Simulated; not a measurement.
## Run report: MoO₃ (charge +1), molecular dynamics

MoO₃, charge +1, multiplicity 2, computed with UKS PBE/def2-SVP.

The geometry comes from this level: B3LYP-D4/def2-TZVP.

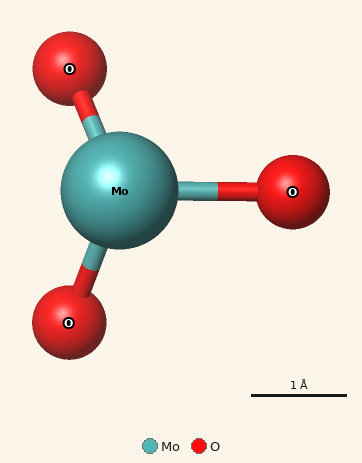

**Figure 1.** The input geometry (ball-and-stick view, seen at a tilt). Sticks mark near contacts.

The input
```yaml
crystal:
  periodic: [false, false, false]
  atoms:
    - {symbol: Mo, position_ang: [0.265518, -0.404771, 0.171244]}
    - {symbol: O, position_ang: [1.269489, 0.911134, -0.022768]}
    - {symbol: O, position_ang: [-0.632897, -0.541686, -1.424287]}
    - {symbol: O, position_ang: [-0.902109, 0.035323, 1.275822]}
basis:
  gaussian: {orbitals: def2-SVP}
total_charge: 1
magnetization: {spin_polarized: true, initial_magnetization: 1}
hamiltonian: {xc: {name: PBE}}
md: {timestep: 1 fs, n_steps: 15, ensemble: nvt_langevin, temperature: 300, initial_velocities: maxwell_boltzmann, friction: 0.01, seed: 670}
scf: {omitted_lower_state_checks: [starts]}
```

Machine: 4 threads of Arm Neoverse V2, 23 GiB of memory available, shared host.

Run as:
```bash
dft run in.yaml --threads 4 --pin off --events-out ev --progress --plain --max-ram 3916MiB
```

Log
```
Functional definition: PBE
  name "PBE"
  cite "Perdew, Burke & Ernzerhof, Phys. Rev. Lett. 77, 3865 (1996) doi:10.1103/PhysRevLett.77.3865"
  parent pbe
  parameter kappa = 0.804
  parameter beta = 0.06672455060314922
  exchange = pbe_x(kappa = kappa, mu = beta*pi^2/3)
  correlation = pbe_c(beta = beta)
these checks for a lower state are left out or cut short: starts
732 factors; their error is unknown
mean field evaluation 1: about -7946.2284 eV, gradient 9.4e1 eV
mean field evaluation 2: about -7521.7819 eV, gradient 2.5e2 eV
mean field evaluation 4: about -7949.0146 eV, gradient 7.6e1 eV
mean field evaluation 8: about -7974.8182 eV, gradient 2.9e1 eV
mean field evaluation 16: about -7978.1797 eV, gradient 3.0e-2 eV
mean field -7978.17967509 eV, -293.1926952551 hartree, gradient 1.5e-5 eV, S^2 0.762475; 0 other end points of the search recorded, 0 dependent functions left out
the calculation of the forces begins
reference -7978.17974453 eV, -293.1926978071 hartree; 19, 18 occupied and 54, 55 virtual orbitals, 732 factors
md step     0: t =     0.00 fs  T =   225.0 K  F+E_penalty+E_count = -7978.17967509 eV  E_kin = 0.116334 eV  (42 SCF iters)
these checks for a lower state are left out or cut short: starts, cluster_reference, orbital_swaps, neighbouring_geometries, increment
732 factors; their error is unknown
mean field evaluation 32: about -7978.1713 eV, gradient 7.5e-4 eV
mean field -7978.17131352 eV, -293.1923879732 hartree, gradient 1.5e-5 eV, S^2 0.762234; 0 other end points of the search recorded, 0 dependent functions left out
[... from here on the field's lines of each further geometry are left out, up to the last ...]
md step     1: t =     1.00 fs  T =   211.5 K  F+E_penalty+E_count = -7978.17131352 eV  E_kin = 0.109364 eV  (46 SCF iters)
md step     2: t =     2.00 fs  T =   196.1 K  F+E_penalty+E_count = -7978.16411498 eV  E_kin = 0.101402 eV  (43 SCF iters)
md step     3: t =     3.00 fs  T =   204.6 K  F+E_penalty+E_count = -7978.15922110 eV  E_kin = 0.105772 eV  (43 SCF iters)
md step     4: t =     4.00 fs  T =   166.6 K  F+E_penalty+E_count = -7978.15627300 eV  E_kin = 0.086135 eV  (43 SCF iters)
md step     5: t =     5.00 fs  T =   141.3 K  F+E_penalty+E_count = -7978.15519006 eV  E_kin = 0.073076 eV  (42 SCF iters)
md step     6: t =     6.00 fs  T =   142.0 K  F+E_penalty+E_count = -7978.15647233 eV  E_kin = 0.073396 eV  (43 SCF iters)
md step     7: t =     7.00 fs  T =   167.1 K  F+E_penalty+E_count = -7978.15957175 eV  E_kin = 0.086413 eV  (43 SCF iters)
md step     8: t =     8.00 fs  T =   177.5 K  F+E_penalty+E_count = -7978.16426031 eV  E_kin = 0.091797 eV  (42 SCF iters)
md step     9: t =     9.00 fs  T =   197.9 K  F+E_penalty+E_count = -7978.17024950 eV  E_kin = 0.102303 eV  (44 SCF iters)
md step    10: t =    10.00 fs  T =   246.4 K  F+E_penalty+E_count = -7978.17637480 eV  E_kin = 0.127395 eV  (45 SCF iters)
md step    11: t =    11.00 fs  T =   254.2 K  F+E_penalty+E_count = -7978.18233994 eV  E_kin = 0.131454 eV  (46 SCF iters)
md step    12: t =    12.00 fs  T =   243.1 K  F+E_penalty+E_count = -7978.18852601 eV  E_kin = 0.125691 eV  (46 SCF iters)
md step    13: t =    13.00 fs  T =   304.6 K  F+E_penalty+E_count = -7978.19478855 eV  E_kin = 0.157515 eV  (45 SCF iters)
md step    14: t =    14.00 fs  T =   305.4 K  F+E_penalty+E_count = -7978.19987773 eV  E_kin = 0.157896 eV  (46 SCF iters)
the calculation of the forces begins
reference -7978.20356042 eV, -293.1935730247 hartree; 19, 18 occupied and 54, 55 virtual orbitals, 732 factors
these checks for a lower state are left out or cut short: starts
732 factors; their error is unknown
mean field -7978.20349163 eV, -293.1935704970 hartree, gradient 1.9e-5 eV, S^2 0.767642; 0 other end points of the search recorded, 0 dependent functions left out
the calculation of the forces begins
reference -7978.20356042 eV, -293.1935730247 hartree; 19, 18 occupied and 54, 55 virtual orbitals, 732 factors
md step    15: t =    15.00 fs  T =   326.4 K  F+E_penalty+E_count = -7978.20349163 eV  E_kin = 0.168756 eV  (19 SCF iters)
```

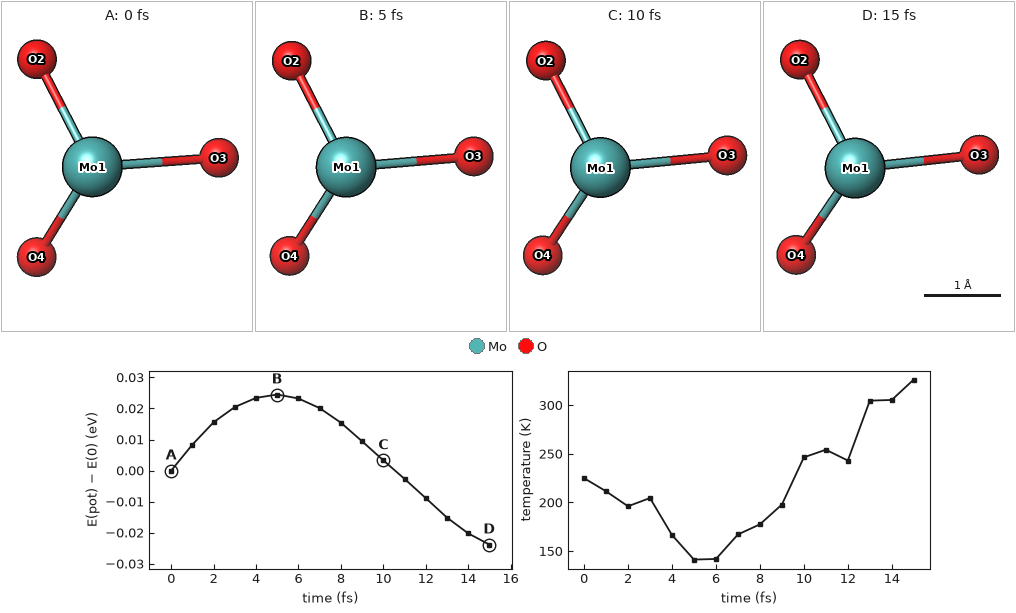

**Figure 2.** Frames of the molecular dynamics (ball-and-stick, seen at a tilt) above the curves, on which the letters mark them. The trajectory kept here has 16 frames over 15 fs. The temperature starts at 225 K, ranges from 141 to 326 K and averages 257 K over the second half. The potential energy ends 0.024 eV below its first value. After an unweighted best fit of the last frame on the first, the root-mean-square displacement is 0.04 Å.

```
Total energy: -7978.20356042 eV, -293.1935730247 hartree
Atom 0 at     0.272152    -0.442753     0.174144 Å, force    -0.327706     0.599200    -0.902952 eV/Å
Atom 1 at     1.247893     0.929612    -0.072211 Å, force     0.003895    -0.384130    -0.103845 eV/Å
Atom 2 at    -0.631079    -0.503833    -1.413340 Å, force     0.501385     0.035828     1.071271 eV/Å
Atom 3 at    -0.855194     0.115002     1.296767 Å, force    -0.177573    -0.250898    -0.064474 eV/Å
Dipole moment:     0.434894    -0.837581     0.201713 e Å
Checks for a lower state left out: starts
```

Trajectory as extended XYZ (Å, eV, eV/Å), 16 frames, from step=0 to step=15
```
4
Properties=species:S:1:pos:R:3:forces:R:3 step=0 time_fs=0.0 energy=-7978.17968 temperature=225.0
Mo    0.2655   -0.4048    0.1712    0.0016  -1.4987  -1.0100
O     1.2695    0.9111   -0.0228    0.4990   0.9137  -0.1569
O    -0.6329   -0.5417   -1.4243    0.2657   0.1813   0.5678
O    -0.9021    0.0353    1.2758   -0.7663   0.4037   0.5990
4
Properties=species:S:1:pos:R:3:forces:R:3 step=1 time_fs=1.0 energy=-7978.17131 temperature=211.5
Mo    0.2659   -0.4058    0.1720   -0.1301  -1.6029  -1.0438
O     1.2641    0.9085   -0.0236    0.6335   1.0465  -0.1848
O    -0.6348   -0.5396   -1.4288    0.2848   0.1712   0.6181
O    -0.8970    0.0408    1.2775   -0.7881   0.3852   0.6104
4
Properties=species:S:1:pos:R:3:forces:R:3 step=2 time_fs=2.0 energy=-7978.16411 temperature=196.1
Mo    0.2661   -0.4072    0.1727   -0.2419  -1.6669  -1.0721
O     1.2591    0.9065   -0.0249    0.7406   1.1431  -0.2096
O    -0.6368   -0.5372   -1.4325    0.3039   0.1612   0.6667
O    -0.8919    0.0462    1.2794   -0.8026   0.3626   0.6151
4
Properties=species:S:1:pos:R:3:forces:R:3 step=3 time_fs=3.0 energy=-7978.15922 temperature=204.6
Mo    0.2663   -0.4090    0.1734   -0.3331  -1.6797  -1.0904
O     1.2545    0.9052   -0.0271    0.8151   1.1955  -0.2295
O    -0.6384   -0.5345   -1.4352    0.3220   0.1501   0.7125
O    -0.8875    0.0520    1.2812   -0.8040   0.3341   0.6074
4
Properties=species:S:1:pos:R:3:forces:R:3 step=4 time_fs=4.0 energy=-7978.15627 temperature=166.6
Mo    0.2665   -0.4110    0.1742   -0.4199  -1.6546  -1.0930
O     1.2505    0.9043   -0.0298    0.8660   1.2177  -0.2449
O    -0.6394   -0.5319   -1.4372    0.3398   0.1385   0.7565
O    -0.8839    0.0581    1.2826   -0.7859   0.2984   0.5814
4
Properties=species:S:1:pos:R:3:forces:R:3 step=5 time_fs=5.0 energy=-7978.15519 temperature=141.3
Mo    0.2667   -0.4129    0.1747   -0.4862  -1.6040  -1.0859
O     1.2476    0.9036   -0.0330    0.8923   1.2129  -0.2548
O    -0.6403   -0.5295   -1.4384    0.3534   0.1278   0.7918
O    -0.8808    0.0636    1.2839   -0.7595   0.2632   0.5489
4
Properties=species:S:1:pos:R:3:forces:R:3 step=6 time_fs=6.0 energy=-7978.15647 temperature=142.0
Mo    0.2668   -0.4149    0.1749   -0.5320  -1.4996  -1.0727
O     1.2458    0.9033   -0.0368    0.8786   1.1576  -0.2572
O    -0.6416   -0.5272   -1.4391    0.3697   0.1191   0.8291
O    -0.8780    0.0689    1.2856   -0.7163   0.2228   0.5008
4
Properties=species:S:1:pos:R:3:forces:R:3 step=7 time_fs=7.0 energy=-7978.15957 temperature=167.1
Mo    0.2670   -0.4171    0.1750   -0.5667  -1.3426  -1.0568
O     1.2447    0.9038   -0.0412    0.8312   1.0575  -0.2523
O    -0.6431   -0.5248   -1.4394    0.3908   0.1105   0.8727
O    -0.8753    0.0742    1.2873   -0.6553   0.1746   0.4365
4
Properties=species:S:1:pos:R:3:forces:R:3 step=8 time_fs=8.0 energy=-7978.16426 temperature=177.5
Mo    0.2675   -0.4195    0.1751   -0.5773  -1.1393  -1.0383
O     1.2440    0.9053   -0.0456    0.7553   0.9164  -0.2423
O    -0.6442   -0.5223   -1.4389    0.4116   0.1020   0.9143
O    -0.8724    0.0795    1.2892   -0.5896   0.1209   0.3663
4
Properties=species:S:1:pos:R:3:forces:R:3 step=9 time_fs=9.0 energy=-7978.17025 temperature=197.9
Mo    0.2681   -0.4223    0.1751   -0.5669  -0.8890  -1.0138
O     1.2440    0.9077   -0.0495    0.6513   0.7343  -0.2275
O    -0.6444   -0.5203   -1.4377    0.4320   0.0946   0.9543
O    -0.8697    0.0850    1.2909   -0.5165   0.0601   0.2870
4
Properties=species:S:1:pos:R:3:forces:R:3 step=10 time_fs=10.0 energy=-7978.17638 temperature=246.4
Mo    0.2689   -0.4255    0.1751   -0.5362  -0.6338  -0.9903
O     1.2440    0.9103   -0.0537    0.5440   0.5455  -0.2113
O    -0.6435   -0.5182   -1.4358    0.4463   0.0861   0.9839
O    -0.8667    0.0905    1.2924   -0.4542   0.0021   0.2177
4
Properties=species:S:1:pos:R:3:forces:R:3 step=11 time_fs=11.0 energy=-7978.18234 temperature=254.2
Mo    0.2695   -0.4288    0.1749   -0.4946  -0.3913  -0.9610
O     1.2443    0.9128   -0.0575    0.4455   0.3669  -0.1968
O    -0.6417   -0.5155   -1.4332    0.4521   0.0771   1.0006
O    -0.8630    0.0958    1.2941   -0.4030  -0.0527   0.1572
4
Properties=species:S:1:pos:R:3:forces:R:3 step=12 time_fs=12.0 energy=-7978.18853 temperature=243.1
Mo    0.2700   -0.4321    0.1748   -0.4427  -0.1548  -0.9348
O     1.2451    0.9156   -0.0608    0.3445   0.1887  -0.1799
O    -0.6394   -0.5123   -1.4293    0.4555   0.0679   1.0098
O    -0.8601    0.1010    1.2954   -0.3573  -0.1018   0.1048
4
Properties=species:S:1:pos:R:3:forces:R:3 step=13 time_fs=13.0 energy=-7978.19479 temperature=304.6
Mo    0.2704   -0.4355    0.1749   -0.3857   0.0986  -0.9187
O     1.2458    0.9197   -0.0644    0.2287  -0.0069  -0.1565
O    -0.6367   -0.5094   -1.4244    0.4635   0.0579   1.0221
O    -0.8583    0.1061    1.2961   -0.3065  -0.1497   0.0531
4
Properties=species:S:1:pos:R:3:forces:R:3 step=14 time_fs=14.0 energy=-7978.19988 temperature=305.4
Mo    0.2711   -0.4391    0.1746   -0.3482   0.3590  -0.9062
O     1.2467    0.9246   -0.0684    0.1113  -0.2042  -0.1304
O    -0.6340   -0.5065   -1.4190    0.4797   0.0472   1.0439
O    -0.8568    0.1109    1.2965   -0.2428  -0.2020  -0.0072
4
Properties=species:S:1:pos:R:3:forces:R:3 step=15 time_fs=15.0 energy=-7978.20349 temperature=326.4
Mo    0.2722   -0.4428    0.1741   -0.3277   0.5992  -0.9030
O     1.2479    0.9296   -0.0722    0.0039  -0.3841  -0.1038
O    -0.6311   -0.5038   -1.4133    0.5014   0.0358   1.0713
O    -0.8552    0.1150    1.2968   -0.1776  -0.2509  -0.0645
```

Summary

- outcome: finished
- mean temperature over the second half: 257 K
- trajectory: 15 steps, 15 fs
- ensemble: nvt_langevin
- temperature in the input: 300 K
- time step: 1 fs
- potential energy (last step): −7978.2036 eV
- ⟨S²⟩ (last step): 0.768
- SCF solution under orbital rotations (last step): stable
- largest force (length of the vector) (last step): 1.183 eV/Å
- wall time: 15 s (CPU time 55 s)
- peak memory: 0.16 GiB

So short a trajectory is not equilibrated. The logged temperature at the start can lie below the typed one, since it is counted over all degrees of freedom.
